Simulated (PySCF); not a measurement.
## Single-point calculation of C$_{2}$H$_{3}$Br

The run: single-point calculation of C$_{2}$H$_{3}$Br, multiplicity 3. Method and program: PBE/aug-cc-pVDZ, UKS (PySCF 2.14.0).

The geometry is that of the parent species in another charge or spin state. The geometry comes from this level: PBE0-D4/def2-TZVP.

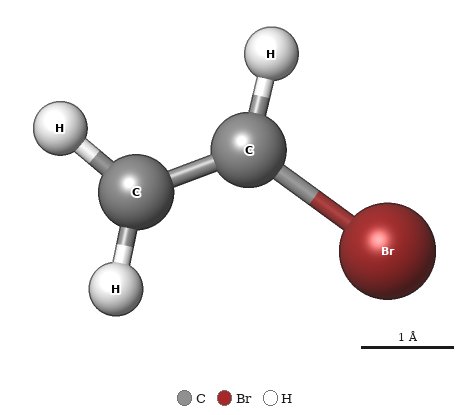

Fig. 1: The structure (ball-and-stick view, seen on its broad side). Bond lengths as drawn: Br–C 1.88 Å, C–C 1.32 Å and C–H 1.08 Å.

### Input file (run.py)
```python
from pyscf import gto, dft

molecule = gto.Mole()
molecule.atom = '''
C     -1.040219     0.392307    -0.893840
C      0.790189     0.048642     0.761843
Br     2.271167    -3.116839     1.411285
H     -1.821431    -1.139958    -2.001768
H     -1.805425     2.272679    -1.170893
H      1.605738     1.543169     1.893373
'''
molecule.charge = 0
molecule.verbose = 4
molecule.unit = 'bohr'
molecule.max_memory = 1860
molecule.spin = 2
molecule.basis = 'aug-cc-pvdz'
molecule.build()

myscf = dft.UKS(molecule, xc='pbe')
myscf.grids.level = 5
myscf.conv_tol = 1e-10
myscf.kernel()
if not myscf.converged:
    myscf = myscf.newton().run(myscf.mo_coeff, myscf.mo_occ)

e_tot = myscf.e_tot
print('E(%s) = %.9f' % ('PBE', e_tot))
```

Machine: 1 thread of Arm Neoverse V2, 24 GiB of memory available, shared host.

Launch command:
```bash
OMP_NUM_THREADS=1 python run.py
```

### The program's output
```
PySCF version 2.14.0

[INPUT] num. atoms = 6
[INPUT] num. electrons = 50
[INPUT] charge = 0
[INPUT] spin (= nelec alpha-beta = 2S) = 2
[INPUT] symmetry False subgroup None
[INPUT] Mole.unit = bohr
[INPUT] Symbol           X                Y                Z      unit          X                Y                Z       unit  Magmom
[INPUT]  1 C     -0.550460189166   0.207599924084  -0.472999758209 AA   -1.040219000000   0.392307000000  -0.893840000000 Bohr   0.0
[INPUT]  2 C      0.418150011120   0.025740237894   0.403149953899 AA    0.790189000000   0.048642000000   0.761843000000 Bohr   0.0
[INPUT]  3 Br     1.201849818594  -1.649360168907   0.746819860113 AA    2.271167000000  -3.116839000000   1.411285000000 Bohr   0.0
[INPUT]  4 H     -0.963859776463  -0.603239795006  -1.059290007149 AA   -1.821431000000  -1.139958000000  -2.001768000000 Bohr   0.0
[INPUT]  5 H     -0.955389766025   1.202649934536  -0.619609892026 AA   -1.805425000000   2.272679000000  -1.170893000000 Bohr   0.0
[INPUT]  6 H      0.849719956308   0.816609867398   1.001929843371 AA    1.605738000000   1.543169000000   1.893373000000 Bohr   0.0

nuclear repulsion = 145.186768360288
number of shells = 40
number of NR pGTOs = 189
number of NR cGTOs = 109
basis = aug-cc-pvdz
ecp = {}

******** <class 'pyscf.dft.uks.UKS'> ********
method = UKS
initial guess = minao
damping factor = 0
level_shift factor = 0
DIIS = <class 'pyscf.scf.diis.CDIIS'>
diis_start_cycle = 1
diis_space = 8
diis_damp = 0
SCF conv_tol = 1e-10
SCF conv_tol_grad = None
SCF max_cycles = 50
direct_scf = True
direct_scf_tol = 1e-13
number electrons alpha = 26  beta = 24
XC library pyscf.dft.libxc version 7.0.0
    S. Lehtola, C. Steigemann, M. J.T. Oliveira, and M. A.L. Marques.,  SoftwareX 7, 1–5 (2018)
XC functionals = pbe
    J. P. Perdew, K. Burke, and M. Ernzerhof.,  Phys. Rev. Lett. 77, 3865 (1996)
    J. P. Perdew, K. Burke, and M. Ernzerhof.,  Phys. Rev. Lett. 78, 1396 (1997)
    J. P. Perdew, K. Burke, and M. Ernzerhof.,  Phys. Rev. Lett. 77, 3865 (1996)
    J. P. Perdew, K. Burke, and M. Ernzerhof.,  Phys. Rev. Lett. 78, 1396 (1997)
radial grids:
    Treutler-Ahlrichs [JCP 102, 346 (1995); DOI:10.1063/1.469408] (M4) radial grids

becke partition: Becke, JCP 88, 2547 (1988); DOI:10.1063/1.454033
pruning grids: <function nwchem_prune>
grids dens level: 5
symmetrized grids: False
atomic radii adjust function: <function treutler_atomic_radii_adjust>
small_rho_cutoff = 0
Set gradient conv threshold to 1e-05
tot grids = 201312
init E= -2650.77562731725
  alpha nocc = 26  HOMO = -0.0961825246751946  LUMO = -0.0613546718891032
  beta  nocc = 24  HOMO = -0.295997429240903  LUMO = -0.280062312629702

WARN: HOMO -0.0961825246751946 >= LUMO -0.280062312629702

cycle= 1 E= -2651.3676644701  delta_E= -0.592  |g|= 0.396  |ddm|= 3.44
  alpha nocc = 26  HOMO = -0.0359081199196418  LUMO = -0.00771923464477986
  beta  nocc = 24  HOMO = -0.222711105132856  LUMO = -0.0982467009205181

WARN: HOMO -0.0359081199196418 >= LUMO -0.0982467009205181

cycle= 2 E= -2650.70002464371  delta_E= 0.668  |g|= 0.984  |ddm|= 9.36
  alpha nocc = 26  HOMO = -0.0858667653417529  LUMO = -0.0325755047713776
  beta  nocc = 24  HOMO = -0.283200629575137  LUMO = -0.228559479891254

WARN: HOMO -0.0858667653417529 >= LUMO -0.228559479891254

cycle= 3 E= -2651.47326937996  delta_E= -0.773  |g|= 0.0677  |ddm|= 9.34
  alpha nocc = 26  HOMO = -0.0771020565487461  LUMO = -0.00978981628839602
  beta  nocc = 24  HOMO = -0.273091719602588  LUMO = -0.207710890801319

WARN: HOMO -0.0771020565487461 >= LUMO -0.207710890801319

cycle= 4 E= -2651.47404187624  delta_E= -0.000772  |g|= 0.0681  |ddm|= 0.187
  alpha nocc = 26  HOMO = -0.0826576636259349  LUMO = -0.0103958888829943
  beta  nocc = 24  HOMO = -0.273259074710016  LUMO = -0.20698567601232

WARN: HOMO -0.0826576636259349 >= LUMO -0.20698567601232

cycle= 5 E= -2651.47689024356  delta_E= -0.00285  |g|= 0.0177  |ddm|= 0.109
  alpha nocc = 26  HOMO = -0.0847404513230492  LUMO = -0.0108910724699412
  beta  nocc = 24  HOMO = -0.272369444209955  LUMO = -0.207219457832103

WARN: HOMO -0.0847404513230492 >= LUMO -0.207219457832103

cycle= 6 E= -2651.47706621263  delta_E= -0.000176  |g|= 0.00721  |ddm|= 0.0361
  alpha nocc = 26  HOMO = -0.0862183075042351  LUMO = -0.0109305802327154
  beta  nocc = 24  HOMO = -0.271669086117872  LUMO = -0.207017079544614

WARN: HOMO -0.0862183075042351 >= LUMO -0.207017079544614

cycle= 7 E= -2651.47709618842  delta_E= -3e-05  |g|= 0.0019  |ddm|= 0.023
  alpha nocc = 26  HOMO = -0.0861175326569108  LUMO = -0.0107953570817315
  beta  nocc = 24  HOMO = -0.27202695954416  LUMO = -0.206972344150401

WARN: HOMO -0.0861175326569108 >= LUMO -0.206972344150401

cycle= 8 E= -2651.47709911474  delta_E= -2.93e-06  |g|= 0.000584  |ddm|= 0.00372
  alpha nocc = 26  HOMO = -0.0860168626864866  LUMO = -0.0106655059598711
  beta  nocc = 24  HOMO = -0.271836827638362  LUMO = -0.206792409175185

WARN: HOMO -0.0860168626864866 >= LUMO -0.206792409175185

cycle= 9 E= -2651.47709934707  delta_E= -2.32e-07  |g|= 0.000136  |ddm|= 0.00161
  alpha nocc = 26  HOMO = -0.0860376776889238  LUMO = -0.0106804329477527
  beta  nocc = 24  HOMO = -0.271860930148961  LUMO = -0.206814990721791

WARN: HOMO -0.0860376776889238 >= LUMO -0.206814990721791

cycle= 10 E= -2651.47709935782  delta_E= -1.08e-08  |g|= 4.13e-05  |ddm|= 0.000391
  alpha nocc = 26  HOMO = -0.0860406471983688  LUMO = -0.0106750699815015
  beta  nocc = 24  HOMO = -0.271855067391639  LUMO = -0.206808247415699

WARN: HOMO -0.0860406471983688 >= LUMO -0.206808247415699

cycle= 11 E= -2651.47709935892  delta_E= -1.1e-09  |g|= 1.22e-05  |ddm|= 0.000125
  alpha nocc = 26  HOMO = -0.0860411931964529  LUMO = -0.0106760416994932
  beta  nocc = 24  HOMO = -0.271858283203994  LUMO = -0.20681012385801

WARN: HOMO -0.0860411931964529 >= LUMO -0.20681012385801

cycle= 12 E= -2651.47709935901  delta_E= -9e-11  |g|= 3.41e-06  |ddm|= 2.51e-05
  alpha nocc = 26  HOMO = -0.0860398605019794  LUMO = -0.0106750831347368
  beta  nocc = 24  HOMO = -0.27185759951115  LUMO = -0.206809087044824
```

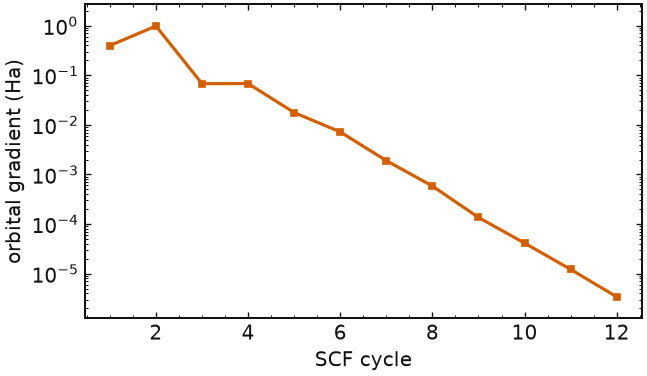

Fig. 2: Convergence of the self-consistent field: orbital gradient against the SCF cycle. The residual comes down, with one marked jump up, by a factor of about 2.5, at step 2.

```
WARN: HOMO -0.0860398605019794 >= LUMO -0.206809087044824

Extra cycle  E= -2651.47709935901  delta_E= -3.64e-12  |g|= 5.49e-06  |ddm|= 2.18e-05
converged SCF energy = -2651.47709935901  <S^2> = 2.0054628  2S+1 = 3.0036397
E(PBE) = -2651.477099359
```

### Key numbers

- outcome: converged
- total energy: −2651.477099 hartree
- basis functions: 109
- ⟨S²⟩: 2.005
- dipole moment: 0.49 D
- wall time: 37 s
- peak memory: 0.6 GiB

Further notes kept with the run: logged alpha LUMO and gap are faulty.
